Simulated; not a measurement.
## Electronic structure of SnO2 in real space

The calculation's input:

```
crystal:
  lattice:
    - [3.1549481115, 0.0, 0.0]
    - [-1.5774740558, 2.7322652122, 0.0]
    - [0.0, 0.0, 9.6506596089]
  atoms:
    - { symbol: Sn, position: [0.0, 0.0, 0.5] }
    - { symbol: Sn, position: [0.0, 0.0, 0.0] }
    - { symbol: O, position: [0.6666666667, 0.3333333333, 0.3970883154] }
    - { symbol: O, position: [0.6666666667, 0.3333333333, 0.1029116846] }
    - { symbol: O, position: [0.3333333333, 0.6666666667, 0.6029116846] }
    - { symbol: O, position: [0.3333333333, 0.6666666667, 0.8970883154] }
basis:
  ecutwfc: 520.0
kpoints:
  mp_grid: { grid: [12, 12, 4] }
hamiltonian:
  xc: lda
  pseudopotentials: { kind: paw }
  dispersion: d3bj
scf:
  occupations: { method: gaussian, width: 0.05 }
output:
  forces: true
  stress: true
  eigenvalues: true
  write_density: true
  write_potential: true
  elf: true
  volumetric_format: npy
```

Run with:

```sh
dft run input.yaml --threads 1 --pin off --max-ram 2048MiB --backend cpu --events-out ev --progress --plain --runs-dir out
```

Below, planes, directions and counts refer to the conventional cell (a = 3.15 Å, b = 3.15 Å, c = 9.65 Å, α = 90.00°, β = 90.00°, γ = 120.00°).

Space group P6₃/mmc; a structure from a database of computed crystals, not necessarily the ambient phase.

Computed with an electronic-structure code, DFT LDA+D3(BJ), scalar-relativistic, plane waves, PAW.

The density is the valence pseudo-density of a PAW calculation; it isn't the true density close to the nuclei.

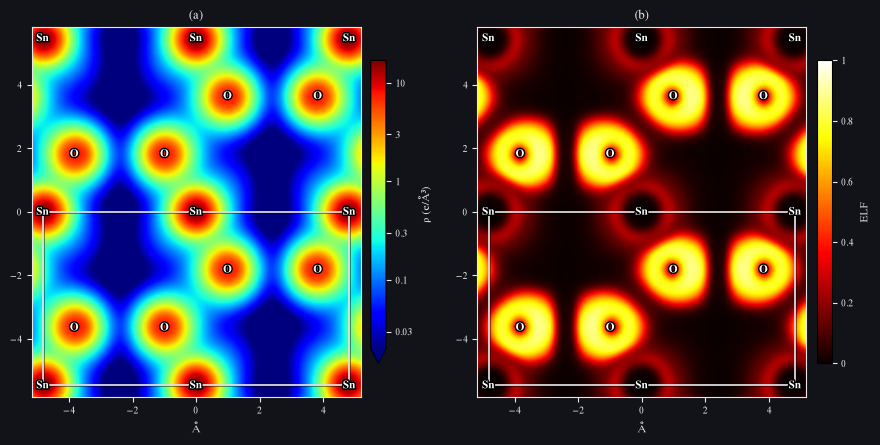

Figure 1. (a) valence electron density; (b) electron localisation function on the (110) plane of the conventional cell.

What does the map show?

Answer. Atoms in the plane: Sn and O. Sn–O (2.07 Å): ρ is about 0.67 e/Å³ halfway; the ELF peaks at about 0.80 in the valence shell of O, 0.6 Å from its nucleus, and is about 0.25 at the midpoint (no shared electron pair shows on this line). Between the atoms the lowest density in this plane is 0.007 e/Å³.

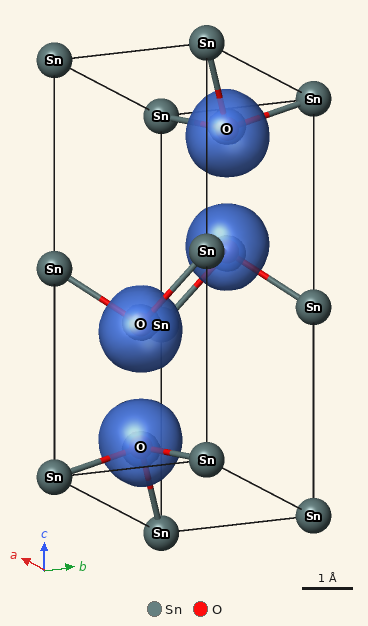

Figure 2. Isosurface of the electron localisation function at 0.7 (blue), seen at an oblique angle. Core shells and regions of very low density are left out. Sticks mark near contacts.

What do the ELF domains correspond to?

Answer. At this value the surface marks out four regions wrapped around O (the valence shell of each), counted in one cell of 6 atoms. Any copies at cell faces, edges or corners count once.

Does the calculation give a band gap?

Answer. It is gapped, with a Kohn–Sham gap of 2.0 eV on the k-point mesh, an upper bound to the gap of this method.

Run time: the LDA+D3(BJ) single point behind this (6 atoms in its input) took 26 s of wall time on one thread of Arm Neoverse N1, with a peak memory of 0.41 GiB. The host was shared, and the program was a development build.
